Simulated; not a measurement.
# AlNH (doublet): wave-function methods side by side, 6-31G

Aim: climb from Hartree-Fock through coupled cluster and multireference methods for AlNH (doublet) at one geometry and basis, and see what each rung misses.

Method: 6-31G, core rule «outside noble gas», up to 6 orbitals frozen; program: unnamed code, Gaussian basis.

Plan: UHF; CCSD(T) on ROHF; CCSD(T) on UHF; BCCD(T) on ROHF; CISD; CCSDT(Q) on ROHF; CCSDT(Q) on UHF; CISDTQ; CCSDTQ on ROHF; CCSDTQ on UHF; CASSCF and MRCISD+Q, 9 electrons in 9 orbitals; CASSCF and NEVPT2, 9 electrons in 9 orbitals; Full CI.

23 further runs of the same task are left out: 5 for a known fault of the program, 8 that didn't finish, 10 set aside as unsound or not needed.

### Step 1. The geometry

The geometry is a PBE0/def2-TZVP stationary point (not a proven minimum) of the parent state, kept for this charge and spin.

3 atoms, charge 0, spin multiplicity 2.

Atoms are counted from 1 here; the program's logs count them from 0.

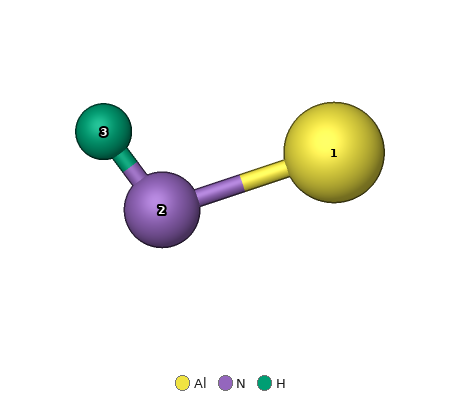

The geometry (aluminium yellow, nitrogen purple, hydrogen teal); atoms are numbered from 1 in the order of the file.

In the tables R marks a restricted open-shell determinant and U an unrestricted one; 'valence' is the active space of 9 electrons in 9 orbitals; energies count from the table's Hartree-Fock row.

### Step 2. UHF

The input, in.yaml:

```yaml
crystal:
  periodic: [false, false, false]
  atoms:
    - {symbol: Al, position_ang: [0.000000, -0.031887, 0.689947]}
    - {symbol: N, position_ang: [0.000000, 0.120874, -1.212902]}
    - {symbol: H, position_ang: [0.000000, -0.826124, -1.614269]}
basis:
  gaussian: {orbitals: 6-31G}
magnetization: {spin_polarized: true, initial_magnetization: 1}
hamiltonian: {xc: hf}
output: {orbitals: {seedname: orbitals}}
```

Run with:

```bash
$ dft run in.yaml --threads 1 --pin off --events-out ev --progress --plain --max-ram 2393MiB
```

The log of the run:

```text
Functional definition: HF
  name "HF"
  cite "Fock, Z. Phys. 61, 126 (1930) doi:10.1007/BF01340294"
  parent pbe
  exchange = exact_x
  correlation = 0
302 factors; integrals over basis functions are off by at most 2.8e-4 eV
mean field evaluation 1: about -8071.2939 eV, gradient 2.9e1 eV
mean field evaluation 2: about -8071.2957 eV, gradient 2.9e1 eV
mean field evaluation 4: about -8076.6678 eV, gradient 3.3e0 eV
mean field evaluation 8: about -8077.4060 eV, gradient 3.3e-1 eV
mean field evaluation 16: about -8077.4370 eV, gradient 3.7e-1 eV
mean field evaluation 32: about -8071.2939 eV, gradient 2.9e1 eV
mean field evaluation 64: about -8077.4364 eV, gradient 6.8e-1 eV
mean field evaluation 96: about -8077.5369 eV, gradient 4.3e-1 eV
mean field evaluation 128: about -8077.6484 eV, gradient 5.1e-3 eV
mean field evaluation 160: about -8068.8298 eV, gradient 1.2e1 eV
mean field evaluation 192: about -8077.6439 eV, gradient 9.9e-2 eV
mean field evaluation 224: about -8075.2687 eV, gradient 3.2e0 eV
mean field evaluation 256: about -8076.3891 eV, gradient 1.9e-1 eV
mean field evaluation 288: about -8076.0927 eV, gradient 4.8e0 eV
mean field evaluation 320: about -8072.0492 eV, gradient 2.3e0 eV
mean field evaluation 352: about -8072.7810 eV, gradient 1.1e1 eV
mean field evaluation 384: about -8077.4112 eV, gradient 9.1e-4 eV
mean field -8077.64890105 eV, -296.8481218864 hartree, gradient 9.1e-6 eV, S^2 0.788123; 5 other end points of the search recorded, 0 dependent functions left out
reference -8077.64890105 eV, -296.8481218864 hartree; 11, 10 occupied and 13, 14 virtual orbitals, 302 factors
Total energy: -8077.64890105 eV, -296.8481218864 hartree
```

Run time: 2.1 s. Hardware: 1 thread of Intel Xeon at 2.50GHz, shared host.

From the report: ⟨S²⟩ of the determinant 0.788 (pure doublet: 0.75).

### Step 3. CCSD(T) on ROHF

in.yaml: that of step 2 with these lines changed.

```diff
@@ -8,4 +8,3 @@
   gaussian: {orbitals: 6-31G}
-magnetization: {spin_polarized: true, initial_magnetization: 1}
-hamiltonian: {xc: hf}
-output: {orbitals: {seedname: orbitals}}
+magnetization: {spin_polarized: false, initial_magnetization: 1}
+correlation: {method: ccsd_t, electrons: outside_noble_gas}
```

Same command.

The log of the run, shortened:

```text
Functional definition: HF
  name "HF"
  cite "Fock, Z. Phys. 61, 126 (1930) doi:10.1007/BF01340294"
  parent pbe
[...]
302 factors; integrals over basis functions are off by at most 2.8e-4 eV
[...]
mean field -8077.60186924 eV, -296.8463934993 hartree, gradient 3.0e-6 eV, S^2 0.750000; 10 other end points of the search recorded, 0 dependent functions left out
[...]
determinant -8077.60186924 eV, -296.8463934993 hartree, with singles and doubles -8081.29153736 eV, -296.9819863020 hartree
determinant -8077.26380401 eV, -296.8339698312 hartree, with singles and doubles -8081.32707049 eV, -296.9832921203 hartree
determinant -8072.83938180 eV, -296.6713753141 hartree, with singles and doubles -8077.50407828 eV, -296.8427997478 hartree
determinant -8077.60186924 eV, -296.8463934993 hartree, with singles and doubles -8081.29308370 eV, -296.9820431286 hartree
determinant -8077.26380401 eV, -296.8339698312 hartree, with singles and doubles -8081.36016307 eV, -296.9845082502 hartree
[...]
6 core orbitals not correlated: weight in the atoms' cores, before any rotation towards them, 1.000 or more for the frozen orbitals, at most 0.000 for the correlated occupied ones
reference -8077.26380401 eV, -296.8339698312 hartree; 5, 4 occupied and 13, 14 virtual orbitals, 302 factors
second order -3.25192650 eV of doubles, -0.03767632 eV of singles
cycle   1  -4.09635879 eV  change    2.8e-7 eV  update   2.8e-6
perturbative correction -0.13098984 eV, -0.0048137880 hartree
Total energy: -8081.49115264 eV, -296.9893220281 hartree
```

Run time: 8.5 s. Hardware: 1 thread of Intel Xeon at 2.50GHz, shared host.

From the report: correlation -4.2273 eV; T1 0.084; largest double amplitude 0.09.

### Step 4. CCSD(T) on UHF

in.yaml: that of step 3 with these lines changed.

```diff
@@ -8,3 +8,3 @@
   gaussian: {orbitals: 6-31G}
-magnetization: {spin_polarized: false, initial_magnetization: 1}
+magnetization: {spin_polarized: true, initial_magnetization: 1}
 correlation: {method: ccsd_t, electrons: outside_noble_gas}
```

The command is unchanged.

The log of the run, shortened:

```text
Functional definition: HF
  name "HF"
  cite "Fock, Z. Phys. 61, 126 (1930) doi:10.1007/BF01340294"
  parent pbe
[...]
302 factors; integrals over basis functions are off by at most 2.8e-4 eV
[...]
mean field -8077.64890105 eV, -296.8481218864 hartree, gradient 3.7e-6 eV, S^2 0.788123; 23 other end points of the search recorded, 0 dependent functions left out
determinant -8077.64890105 eV, -296.8481218864 hartree, with singles and doubles -8081.29177695 eV, -296.9819951068 hartree
determinant -8077.64833034 eV, -296.8481009132 hartree, with singles and doubles -8081.29132622 eV, -296.9819785427 hartree
determinant -8077.41116736 eV, -296.8393853346 hartree, with singles and doubles -8081.32793458 eV, -296.9833238751 hartree
determinant -8076.39859553 eV, -296.8021740060 hartree, with singles and doubles -8080.89630766 eV, -296.9674618782 hartree
[...]
determinant -8077.64890105 eV, -296.8481218864 hartree, with singles and doubles -8081.29295796 eV, -296.9820385078 hartree
determinant -8077.64833034 eV, -296.8481009132 hartree, with singles and doubles -8081.29321193 eV, -296.9820478410 hartree
determinant -8077.41116736 eV, -296.8393853346 hartree, with singles and doubles -8081.36080048 eV, -296.9845316747 hartree
determinant -8076.39859553 eV, -296.8021740060 hartree, with singles and doubles -8081.15775812 eV, -296.9770700054 hartree
6 core orbitals not correlated: weight in the atoms' cores, before any rotation towards them, 1.000 or more for the frozen orbitals, at most 0.000 for the correlated occupied ones
reference -8077.41116736 eV, -296.8393853346 hartree; 5, 4 occupied and 13, 14 virtual orbitals, 302 factors
second order -3.19596246 eV of doubles, -0.00000000 eV of singles
cycle   1  -3.94963206 eV  change    1.1e-6 eV  update   2.2e-6
perturbative correction -0.12878868 eV, -0.0047328966 hartree
Total energy: -8081.48958810 eV, -296.9892645324 hartree
```

Wall time 19 s (1 thread of Intel Xeon at 2.50GHz, shared host).

From the report: ⟨S²⟩ of the determinant 0.877 (pure doublet: 0.75); correlation -4.0784 eV; T1 0.066; largest double amplitude 0.09.

### Step 5. BCCD(T) on ROHF

in.yaml: that of step 4 with these lines changed.

```diff
@@ -8,3 +8,3 @@
   gaussian: {orbitals: 6-31G}
-magnetization: {spin_polarized: true, initial_magnetization: 1}
-correlation: {method: ccsd_t, electrons: outside_noble_gas}
+magnetization: {spin_polarized: false, initial_magnetization: 1}
+correlation: {method: bccd_t, electrons: outside_noble_gas}
```

The command is unchanged.

The log of the run, shortened:

```text
Functional definition: HF
  name "HF"
  cite "Fock, Z. Phys. 61, 126 (1930) doi:10.1007/BF01340294"
  parent pbe
[...]
302 factors; integrals over basis functions are off by at most 2.8e-4 eV
[...]
mean field -8077.60186924 eV, -296.8463934993 hartree, gradient 3.0e-6 eV, S^2 0.750000; 10 other end points of the search recorded, 0 dependent functions left out
[...]
determinant -8077.60186924 eV, -296.8463934993 hartree, with singles and doubles -8081.29153736 eV, -296.9819863020 hartree
determinant -8077.26380401 eV, -296.8339698312 hartree, with singles and doubles -8081.32707049 eV, -296.9832921203 hartree
determinant -8072.83938180 eV, -296.6713753141 hartree, with singles and doubles -8077.50407828 eV, -296.8427997478 hartree
determinant -8077.60186924 eV, -296.8463934993 hartree, with singles and doubles -8081.29308370 eV, -296.9820431286 hartree
determinant -8077.26380401 eV, -296.8339698312 hartree, with singles and doubles -8081.36016307 eV, -296.9845082502 hartree
[...]
6 core orbitals not correlated: weight in the atoms' cores, before any rotation towards them, 1.000 or more for the frozen orbitals, at most 0.000 for the correlated occupied ones
reference -8077.26380401 eV, -296.8339698312 hartree; 5, 4 occupied and 13, 14 virtual orbitals, 302 factors
second order -3.25192650 eV of doubles, -0.03767632 eV of singles
cycle   1  -4.03318080 eV  change    6.3e-2 eV  update   5.6e-2
[...]
cycle  15  -4.02478603 eV  change   -4.6e-6 eV  update   9.1e-6
perturbative correction -0.20458235 eV, -0.0075182628 hartree
Total energy: -8081.49317240 eV, -296.9893962527 hartree
```

Wall time 9.5 s (1 thread of Intel Xeon at 2.50GHz, shared host).

From the report: correlation -4.2294 eV; largest double amplitude 0.08.

### Step 6. CISD

in.yaml: that of step 5 with these lines changed.

```diff
@@ -9,2 +9,2 @@
 magnetization: {spin_polarized: false, initial_magnetization: 1}
-correlation: {method: bccd_t, electrons: outside_noble_gas}
+correlation: {active_space: {ras: {orbitals: [4, 1, 13], electrons: 9, max_holes: 2, max_particles: 2}, fixed_orbitals: true}}
```

Launched as before.

The log of the run:

```text
Functional definition: HF
  name "HF"
  cite "Fock, Z. Phys. 61, 126 (1930) doi:10.1007/BF01340294"
  parent pbe
  exchange = exact_x
  correlation = 0
302 factors; integrals over basis functions are off by at most 2.8e-4 eV
mean field evaluation 1: about -8071.0028 eV, gradient 3.9e1 eV
mean field evaluation 2: about -8071.0044 eV, gradient 3.9e1 eV
mean field evaluation 4: about -8076.4493 eV, gradient 2.4e0 eV
mean field evaluation 8: about -8076.9463 eV, gradient 2.2e0 eV
mean field evaluation 16: about -8077.2638 eV, gradient 1.0e-6 eV
mean field evaluation 32: about -8077.6019 eV, gradient 3.0e-6 eV
mean field evaluation 64: about -8077.2638 eV, gradient 1.8e-2 eV
mean field evaluation 96: about -8077.5679 eV, gradient 8.3e-1 eV
mean field evaluation 128: about -8076.7214 eV, gradient 3.8e0 eV
mean field -8077.60186924 eV, -296.8463934993 hartree, gradient 3.0e-6 eV, S^2 0.750000; 10 other end points of the search recorded, 0 dependent functions left out
reference -8077.60186924 eV, -296.8463934993 hartree; 11, 10 occupied and 13, 14 virtual orbitals, 302 factors
state -8081.05410877 eV, -296.9732609622 hartree
Total energy: -8081.05410877 eV, -296.9732609622 hartree
```

Run time: 2.4 s. Hardware: 1 thread of Intel Xeon at 2.50GHz, shared host.

From the report: 4,292 determinants.

### Step 7. CCSDT(Q) on ROHF

in.yaml: that of step 6 with these lines changed.

```diff
@@ -9,2 +9,2 @@
 magnetization: {spin_polarized: false, initial_magnetization: 1}
-correlation: {active_space: {ras: {orbitals: [4, 1, 13], electrons: 9, max_holes: 2, max_particles: 2}, fixed_orbitals: true}}
+correlation: {method: ccsdt_q, electrons: outside_noble_gas}
```

Launched as before.

The log of the run, shortened:

```text
Functional definition: HF
  name "HF"
  cite "Fock, Z. Phys. 61, 126 (1930) doi:10.1007/BF01340294"
  parent pbe
[...]
514 factors; integrals over basis functions are off by at most 1.1e-7 eV
[...]
mean field -8077.60195844 eV, -296.8463967774 hartree, gradient 2.8e-6 eV, S^2 0.750000; 10 other end points of the search recorded, 0 dependent functions left out
[...]
determinant -8077.60195844 eV, -296.8463967774 hartree, with singles and doubles -8081.29163681 eV, -296.9819899567 hartree
determinant -8077.26389197 eV, -296.8339730639 hartree, with singles and doubles -8081.32715967 eV, -296.9832953977 hartree
determinant -8072.83947923 eV, -296.6713788947 hartree, with singles and doubles -8077.50419770 eV, -296.8428041365 hartree
determinant -8077.60195844 eV, -296.8463967774 hartree, with singles and doubles -8081.29318320 eV, -296.9820467853 hartree
determinant -8077.26389197 eV, -296.8339730639 hartree, with singles and doubles -8081.36025467 eV, -296.9845116162 hartree
[...]
6 core orbitals not correlated: weight in the atoms' cores, before any rotation towards them, 1.000 or more for the frozen orbitals, at most 0.000 for the correlated occupied ones
reference -8077.26389197 eV, -296.8339730639 hartree; 5, 4 occupied and 13, 14 virtual orbitals, 514 factors
second order -3.25195898 eV of doubles, -0.03767581 eV of singles
cycle   1  -3.57640180 eV  change   -2.9e-1 eV  update   1.1e-1
[...]
cycle  25  -4.26806543 eV  change    9.9e-7 eV  update   9.3e-7
perturbative correction -0.02591112 eV, -0.0009522162 hartree
Total energy: -8081.55786852 eV, -296.9917737916 hartree
```

Wall time 16 s (1 thread of Intel Xeon at 2.50GHz, shared host).

From the report: correlation -4.2940 eV; T1 0.092; largest double amplitude 0.12.

### Step 8. CCSDT(Q) on UHF

in.yaml: that of step 7 with these lines changed.

```diff
@@ -8,3 +8,3 @@
   gaussian: {orbitals: 6-31G}
-magnetization: {spin_polarized: false, initial_magnetization: 1}
+magnetization: {spin_polarized: true, initial_magnetization: 1}
 correlation: {method: ccsdt_q, electrons: outside_noble_gas}
```

Same command.

The log of the run, shortened:

```text
Functional definition: HF
  name "HF"
  cite "Fock, Z. Phys. 61, 126 (1930) doi:10.1007/BF01340294"
  parent pbe
[...]
514 factors; integrals over basis functions are off by at most 1.1e-7 eV
[...]
mean field -8077.64898992 eV, -296.8481251524 hartree, gradient 2.9e-6 eV, S^2 0.788132; 23 other end points of the search recorded, 0 dependent functions left out
determinant -8077.64898992 eV, -296.8481251524 hartree, with singles and doubles -8081.29187602 eV, -296.9819987472 hartree
determinant -8077.64841885 eV, -296.8481041660 hartree, with singles and doubles -8081.29142565 eV, -296.9819821964 hartree
determinant -8077.41125584 eV, -296.8393885861 hartree, with singles and doubles -8081.32802565 eV, -296.9833272216 hartree
determinant -8076.39869275 eV, -296.8021775788 hartree, with singles and doubles -8080.89639126 eV, -296.9674649505 hartree
[...]
determinant -8077.64841885 eV, -296.8481041660 hartree, with singles and doubles -8081.29331087 eV, -296.9820514772 hartree
determinant -8077.41125584 eV, -296.8393885861 hartree, with singles and doubles -8081.36089221 eV, -296.9845350455 hartree
determinant -8076.39869275 eV, -296.8021775788 hartree, with singles and doubles -8081.15784513 eV, -296.9770732029 hartree
6 core orbitals not correlated: weight in the atoms' cores, before any rotation towards them, 1.000 or more for the frozen orbitals, at most 0.000 for the correlated occupied ones
reference -8077.41125584 eV, -296.8393885861 hartree; 5, 4 occupied and 13, 14 virtual orbitals, 514 factors
second order -3.19598932 eV of doubles, -0.00000000 eV of singles
cycle   1  -3.45304522 eV  change   -2.6e-1 eV  update   1.1e-1
[...]
cycle  29  -4.12112383 eV  change    4.5e-7 eV  update   2.1e-7
perturbative correction -0.02838321 eV, -0.0010430637 hartree
Total energy: -8081.56076288 eV, -296.9918801571 hartree
```

Run time: 28 s. Hardware: 1 thread of Intel Xeon at 2.50GHz, shared host.

From the report: ⟨S²⟩ of the determinant 0.877 (pure doublet: 0.75); correlation -4.1495 eV; T1 0.074; largest double amplitude 0.11.

### Step 9. CISDTQ

in.yaml: that of step 8 with these lines changed.

```diff
@@ -8,3 +8,3 @@
   gaussian: {orbitals: 6-31G}
-magnetization: {spin_polarized: true, initial_magnetization: 1}
-correlation: {method: ccsdt_q, electrons: outside_noble_gas}
+magnetization: {spin_polarized: false, initial_magnetization: 1}
+correlation: {active_space: {ras: {orbitals: [4, 1, 13], electrons: 9, max_holes: 4, max_particles: 4}, fixed_orbitals: true}}
```

Same command.

The log of the run:

```text
Functional definition: HF
  name "HF"
  cite "Fock, Z. Phys. 61, 126 (1930) doi:10.1007/BF01340294"
  parent pbe
  exchange = exact_x
  correlation = 0
302 factors; integrals over basis functions are off by at most 2.8e-4 eV
mean field evaluation 1: about -8071.0028 eV, gradient 3.9e1 eV
mean field evaluation 2: about -8071.0044 eV, gradient 3.9e1 eV
mean field evaluation 4: about -8076.4493 eV, gradient 2.4e0 eV
mean field evaluation 8: about -8076.9463 eV, gradient 2.2e0 eV
mean field evaluation 16: about -8077.2638 eV, gradient 1.0e-6 eV
mean field evaluation 32: about -8077.6019 eV, gradient 3.0e-6 eV
mean field evaluation 64: about -8077.2638 eV, gradient 1.8e-2 eV
mean field evaluation 96: about -8077.5679 eV, gradient 8.3e-1 eV
mean field evaluation 128: about -8076.7214 eV, gradient 3.8e0 eV
mean field -8077.60186924 eV, -296.8463934993 hartree, gradient 3.0e-6 eV, S^2 0.750000; 10 other end points of the search recorded, 0 dependent functions left out
reference -8077.60186924 eV, -296.8463934993 hartree; 11, 10 occupied and 13, 14 virtual orbitals, 302 factors
state -8081.47020697 eV, -296.9885522890 hartree
Total energy: -8081.47020697 eV, -296.9885522890 hartree
```

Wall time 21 s (1 thread of Intel Xeon at 2.50GHz, shared host).

From the report: 503,754 determinants.

### Step 10. CCSDTQ on ROHF

in.yaml: that of step 9 with these lines changed.

```diff
@@ -9,2 +9,2 @@
 magnetization: {spin_polarized: false, initial_magnetization: 1}
-correlation: {active_space: {ras: {orbitals: [4, 1, 13], electrons: 9, max_holes: 4, max_particles: 4}, fixed_orbitals: true}}
+correlation: {method: ccsdtq, electrons: outside_noble_gas}
```

Same command.

The log of the run, shortened:

```text
Functional definition: HF
  name "HF"
  cite "Fock, Z. Phys. 61, 126 (1930) doi:10.1007/BF01340294"
  parent pbe
[...]
514 factors; integrals over basis functions are off by at most 1.1e-7 eV
[...]
mean field -8077.60195844 eV, -296.8463967774 hartree, gradient 2.8e-6 eV, S^2 0.750000; 10 other end points of the search recorded, 0 dependent functions left out
[...]
determinant -8077.60195844 eV, -296.8463967774 hartree, with singles and doubles -8081.29163681 eV, -296.9819899567 hartree
determinant -8077.26389197 eV, -296.8339730639 hartree, with singles and doubles -8081.32715967 eV, -296.9832953977 hartree
determinant -8072.83947923 eV, -296.6713788947 hartree, with singles and doubles -8077.50419770 eV, -296.8428041365 hartree
determinant -8077.60195844 eV, -296.8463967774 hartree, with singles and doubles -8081.29318320 eV, -296.9820467853 hartree
determinant -8077.26389197 eV, -296.8339730639 hartree, with singles and doubles -8081.36025467 eV, -296.9845116162 hartree
[...]
6 core orbitals not correlated: weight in the atoms' cores, before any rotation towards them, 1.000 or more for the frozen orbitals, at most 0.000 for the correlated occupied ones
reference -8077.26389197 eV, -296.8339730639 hartree; 5, 4 occupied and 13, 14 virtual orbitals, 514 factors
second order -3.25195898 eV of doubles, -0.03767581 eV of singles
cycle   1  -3.57640180 eV  change   -2.9e-1 eV  update   1.1e-1
[...]
cycle  33  -4.28817785 eV  change    3.1e-7 eV  update   1.5e-7
Total energy: -8081.55206982 eV, -296.9915606932 hartree
```

It took 2.5 min on 1 thread of Intel Xeon at 2.50GHz, shared host; peak memory 0.32 GiB.

From the report: correlation -4.2882 eV; T1 0.093; largest double amplitude 0.12.

### Step 11. CCSDTQ on UHF

in.yaml: that of step 10 with these lines changed.

```diff
@@ -8,3 +8,3 @@
   gaussian: {orbitals: 6-31G}
-magnetization: {spin_polarized: false, initial_magnetization: 1}
+magnetization: {spin_polarized: true, initial_magnetization: 1}
 correlation: {method: ccsdtq, electrons: outside_noble_gas}
```

The command is unchanged.

The log of the run, shortened:

```text
Functional definition: HF
  name "HF"
  cite "Fock, Z. Phys. 61, 126 (1930) doi:10.1007/BF01340294"
  parent pbe
[...]
514 factors; integrals over basis functions are off by at most 1.1e-7 eV
[...]
mean field -8077.64898992 eV, -296.8481251524 hartree, gradient 2.9e-6 eV, S^2 0.788132; 23 other end points of the search recorded, 0 dependent functions left out
determinant -8077.64898992 eV, -296.8481251524 hartree, with singles and doubles -8081.29187602 eV, -296.9819987472 hartree
determinant -8077.64841885 eV, -296.8481041660 hartree, with singles and doubles -8081.29142565 eV, -296.9819821964 hartree
determinant -8077.41125584 eV, -296.8393885861 hartree, with singles and doubles -8081.32802565 eV, -296.9833272216 hartree
determinant -8076.39869275 eV, -296.8021775788 hartree, with singles and doubles -8080.89639126 eV, -296.9674649505 hartree
[...]
determinant -8077.64898992 eV, -296.8481251524 hartree, with singles and doubles -8081.29305675 eV, -296.9820421383 hartree
determinant -8077.64841885 eV, -296.8481041660 hartree, with singles and doubles -8081.29331087 eV, -296.9820514772 hartree
determinant -8077.41125584 eV, -296.8393885861 hartree, with singles and doubles -8081.36089221 eV, -296.9845350455 hartree
determinant -8076.39869275 eV, -296.8021775788 hartree, with singles and doubles -8081.15784513 eV, -296.9770732029 hartree
6 core orbitals not correlated: weight in the atoms' cores, before any rotation towards them, 1.000 or more for the frozen orbitals, at most 0.000 for the correlated occupied ones
reference -8077.41125584 eV, -296.8393885861 hartree; 5, 4 occupied and 13, 14 virtual orbitals, 514 factors
second order -3.19598932 eV of doubles, -0.00000000 eV of singles
cycle   1  -3.45304522 eV  change   -2.6e-1 eV  update   1.1e-1
[...]
cycle  29  -4.14098184 eV  change   -7.3e-7 eV  update   8.6e-7
Total energy: -8081.55223767 eV, -296.9915668617 hartree
```

Run time: 2.6 min. Hardware: 1 thread of Intel Xeon at 2.50GHz, shared host; peak memory 0.32 GiB.

From the report: ⟨S²⟩ of the determinant 0.877 (pure doublet: 0.75); correlation -4.1410 eV; T1 0.075; largest double amplitude 0.11.

[end of part 1 of 2]
